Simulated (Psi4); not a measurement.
**H2O (SMILES O): wB97X/aug-cc-pVTZ**

Aim: the vertical electron affinity of H2O at wB97X/aug-cc-pVTZ, from 2 runs. 

Program for the calculation: Psi4 1.11.

1 further run of the same task is left out (it didn't finish).

**What was measured.**

NIST CCCBDB quotes, for the gas: dipole moment 1.85 D.

How close the calculation comes is told below.

### Step 1. The structure to begin with

H2O: 3 atoms, total charge 0, spin state singlet. As SMILES, `O`. The shape is that of a PBE0-D4/def2-TZVP optimisation.

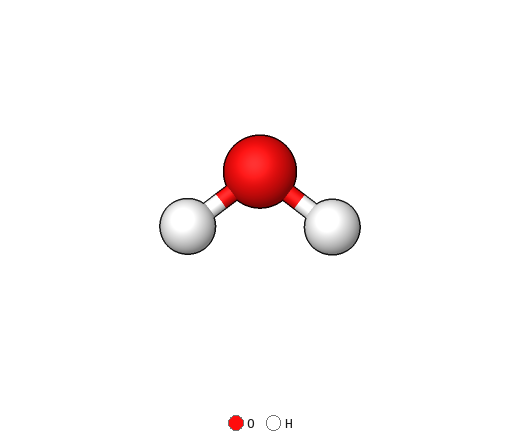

The structure, seen from a chosen angle (oxygen red, hydrogen white).

### Step 2. Energy and gradient at wB97X/aug-cc-pVTZ

The input, h2o.dat:

```
memory 1600 mb

molecule system {
  O     -0.302700     0.200200    -0.140600
  H      0.466500     0.548400     0.315300
  H     -0.163800    -0.748600    -0.174700
  units angstrom
  symmetry c1
  no_reorient
  no_com
}

set globals {
  basis aug-cc-pVTZ
  puream true
  e_convergence 1e-09
  d_convergence 1e-08
  scf_type pk
  dft_radial_points 99
  dft_spherical_points 590
}

result, w = gradient('wb97x', return_wfn=True)
```

The run is started by

```bash
psi4 -n 1 h2o.dat h2o.out
```

h2o.out:

```text
[...]
  Running in c1 symmetry.
[...]
  Nuclear repulsion =    9.171300754468179
[...]
  Multiplicity = 1
[...]
  Nalpha       = 5
  Nbeta        = 5
[...]
    Number of basis functions: 92
[...]
   @RKS iter   1:   -76.30128722301016   -3.45493e-01   6.91589e-03 DIIS/ADIIS
[...]
   @RKS iter   9:   -76.44149254689064   -3.14628e-11   8.09878e-09 DIIS
[...]
    Orbital Energies [Eh]
    ---------------------
    Doubly Occupied:
       1A    -19.205170     2A     -1.143226     3A     -0.648111
       4A     -0.505373     5A     -0.429889
[...]
  @RKS Final Energy:   -76.44149254689064
   => Energetics <=
    Nuclear Repulsion Energy =              9.1713007544681791
    One-Electron Energy =                -122.9993268967705689
    Two-Electron Energy =                  43.9506771741353859
    DFT Exchange-Correlation Energy =      -6.5641435787236420
    Empirical Dispersion Energy =           0.0000000000000000
    VV10 Nonlocal Energy =                  0.0000000000000000
    Total Energy =                        -76.4414925468906574
[...]
 Multipole Moments:
 ------------------------------------------------------------------------------------
     Multipole            Electronic (a.u.)      Nuclear  (a.u.)        Total (a.u.)
 ------------------------------------------------------------------------------------
 L = 1.  Multiply by 2.5417464519 to convert [e a0] to [Debye]
 Dipole X            :          4.5757231           -4.0041407            0.5715825
 Dipole Y            :         -3.0263044            2.6482622           -0.3780422
 Dipole Z            :          2.1253597           -1.8598685            0.2654912
 Magnitude           :                                                    0.7349204
[...]
  -Total Gradient:
     Atom            X                  Y                   Z
    ------   -----------------  -----------------  -----------------
       1       -0.001421196841     0.000901463046    -0.000664555861
       2        0.001156730167     0.000433015679     0.000675159085
       3        0.000269318161    -0.001337655185    -0.000008346066
[...]
```

Wall time 11 s (1 thread of Intel Xeon 6975P-C (Granite Rapids), shared host); peak memory 0.89 GiB.

### Step 3. The doublet anion: the energy at U-wB97X/aug-cc-pVTZ

The input, h2o.json:

```json
{
  "schema_name": "qcschema_input",
  "schema_version": 1,
  "molecule": {
    "schema_name": "qcschema_molecule",
    "schema_version": 2,
    "symbols": ["O", "H", "H"],
    "geometry": [-0.5720201, 0.37832317, -0.26569549, 0.88155724, 1.03632581, 0.59583065, -0.30953714, -1.41464898, -0.33013515],
    "molecular_charge": -1,
    "molecular_multiplicity": 2,
    "fix_symmetry": "c1"
  },
  "driver": "energy",
  "model": {
    "method": "wb97x",
    "basis": "aug-cc-pVTZ"
  },
  "keywords": {
    "reference": "uks",
    "puream": true,
    "e_convergence": 1e-09,
    "d_convergence": 1e-08,
    "scf_type": "pk",
    "dft_radial_points": 99,
    "dft_spherical_points": 590,
    "maxiter": 100,
    "scf_properties": ["DIPOLE", "LOWDIN_CHARGES", "MULLIKEN_CHARGES"]
  }
}
```

The run is started by

```bash
psi4 --qcschema h2o.json -n 1 --memory 1600MB
```

stdout:

```text
[...]
  Running in c1 symmetry.
[...]
  Nuclear repulsion =    9.171300737834468
[...]
  Multiplicity = 2
[...]
  Nalpha       = 6
  Nbeta        = 5
[...]
    Number of basis functions: 92
[...]
   @UKS iter   1:   -76.16685964717206   -2.11065e-01   8.11403e-03 ADIIS/DIIS
[...]
   @UKS iter  15:   -76.41513940858937   -7.51896e-11   4.56121e-09 DIIS
[...]
   @S^2 Observed:                7.507207507E-01
[...]
    Orbital Energies [Eh]
    ---------------------
    Alpha Occupied:
       1A    -19.039107     2A     -0.977580     3A     -0.482001
       4A     -0.342357     5A     -0.265393     6A      0.023843
    Alpha Virtual:
       7A      0.136126     8A      0.250177     9A      0.274159
      10A      0.285602    11A      0.306006    12A      0.361064
      13A      0.390083    14A      0.413074    15A      0.444852
      16A      0.446638    17A      0.512677    18A      0.545216
      19A      0.570075    20A      0.706618    21A      0.762065
      22A      0.812537    23A      0.830625    24A      0.834936
      25A      0.944878    26A      0.964025    27A      0.970642
[...]
  @UKS Final Energy:   -76.41513940858937
   => Energetics <=
    Nuclear Repulsion Energy =              9.1713007378344678
    One-Electron Energy =                -124.6254648746534457
    Two-Electron Energy =                  45.6112457909260840
    DFT Exchange-Correlation Energy =      -6.5722210626964896
    Empirical Dispersion Energy =           0.0000000000000000
    VV10 Nonlocal Energy =                  0.0000000000000000
    Total Energy =                        -76.4151394085893685
[...]
 Multipole Moments:
 ------------------------------------------------------------------------------------
     Multipole            Electronic (a.u.)      Nuclear  (a.u.)        Total (a.u.)
 ------------------------------------------------------------------------------------
 L = 1.  Multiply by 2.5417464519 to convert [e a0] to [Debye]
 Dipole X            :         -1.4420689            0.8318109           -0.6102580
 Dipole Y            :          0.8708088           -0.5024246            0.3683841
 Dipole Z            :         -0.0000000           -0.0000000           -0.0000000
 Magnitude           :                                                    0.7128265
[...]
  Mulliken Charges: (a.u.)
   Center  Symbol    Alpha    Beta     Spin     Total
       1     O     3.02921  4.20061 -1.17140  0.77017
       2     H     1.48545  0.39968  1.08577 -0.88513
       3     H     1.48534  0.39971  1.08564 -0.88505
   Total alpha =  6.00000, Total beta =  5.00000, Total charge = -1.00000
  Lowdin Charges: (a.u.)
   Center  Symbol    Alpha    Beta     Spin     Total
       1     O     3.49921  3.48141  0.01780  1.01938
       2     H     1.25039  0.75927  0.49112 -1.00967
       3     H     1.25039  0.75932  0.49108 -1.00971
[...]
```

The result, in JSON:

```text
{
 "driver": "energy",
 "model": {
  "method": "wb97x",
  "basis": "aug-cc-pVTZ"
 },
 "success": true,
 "return_result": -76.41513940858937,
 "properties": {
  "calcinfo_nbasis": 92,
  "calcinfo_nmo": 92,
  "calcinfo_nalpha": 6,
  "calcinfo_nbeta": 5,
  "calcinfo_natom": 3,
  "nuclear_repulsion_energy": 9.171300737834468,
  "return_energy": -76.41513940858937,
  "scf_one_electron_energy": -124.62546487465345,
  "scf_two_electron_energy": 45.611245790926084,
  "scf_xc_energy": -6.57222106269649,
  "scf_dipole_moment": [-0.61025795621166, 0.36838414648245443, -2.391088484668072e-14],
  "scf_total_energy": -76.41513940858937,
  "scf_iterations": 15
 }
}
```

Run time: 14 s. Hardware: 1 thread of Intel Xeon 6975P-C (Granite Rapids), shared host; peak memory 0.89 GiB.

### Step 4. What came out

Level: wB97X/aug-cc-pVTZ.

```
                                         quantity         value
                        singlet H2O: total energy  -76.44149 Eh
                       singlet H2O: dipole moment        1.87 D
                         singlet H2O: HOMO energy     -11.70 eV
                         singlet H2O: LUMO energy       0.99 eV
                       singlet H2O: HOMO–LUMO gap      12.69 eV
            singlet H2O: largest force on an atom    0.093 eV/Å
                      doublet anion: total energy  -76.41514 Eh
doublet anion: HOMO energy (highest over α and β)       0.65 eV
 doublet anion: LUMO energy (lowest over α and β)       3.70 eV
                              doublet anion: ⟨S²⟩         0.751
vertical electron affinity (to the doublet anion)     -0.717 eV
```

The anion lies 0.72 eV (69.2 kJ/mol) above the neutral: the electron isn't bound at this level, and such a value depends on the basis. At wB97X/aug-cc-pVTZ: Experiment gives 1.85 D for the dipole moment (NIST CCCBDB), so the computed value is 0.02 D (1.0 %) too high. Mulliken charges (doublet anion) run from -0.89 on H2 to +0.77 on O1; in a basis this large or diffuse they mean little. The HOMO (doublet anion) lies at positive energy, 0.65 eV; only total energies tell whether the electron is bound.
